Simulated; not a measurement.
# Structure of ReCl₃

ReCl₃ in the trigonal space group R3̄m, a = 10.128 Å and c = 23.042 Å. Cell and atoms were relaxed with PBEsol.

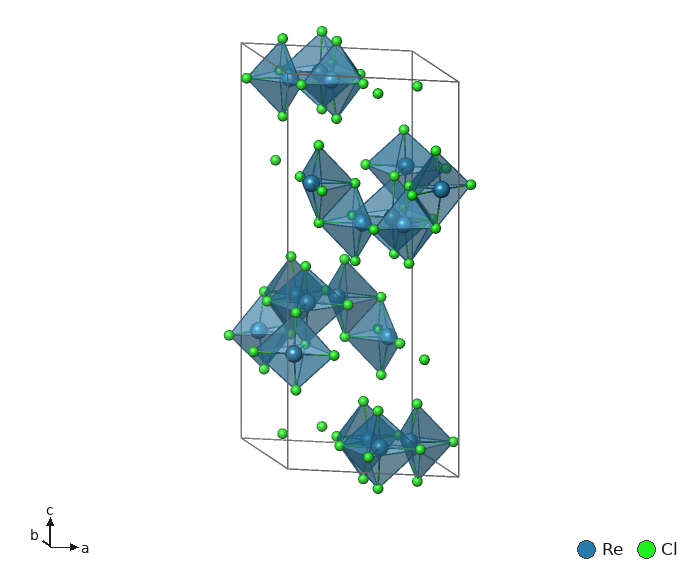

The Re atoms sit inside the shaded polyhedra. Thin lines mark the conventional cell. Atoms beyond the cell are drawn where they complete the neighbours of those inside.

Around each Re lie five Cl, at the corners of a distorted square pyramid, four at 2.24–2.39 Å and one at 2.60 Å. The ReCl₅ square pyramids share edges and corners with one another. The bonds drawn link the atoms into layers; none run from one layer to the next.

With 18 formula units in a cell of 2047.0 Å³ the density is 4.27 g/cm³. The structure is taken as given: this run doesn't tell whether it is the form that the compound takes at room conditions.

Cost of the run (cell relaxation, PBEsol, ReCl3, 24 atoms, k-mesh 4×4×4, cutoff 420 eV): 5.5 min of wall time on 4 threads of Arm Neoverse N1, shared host.
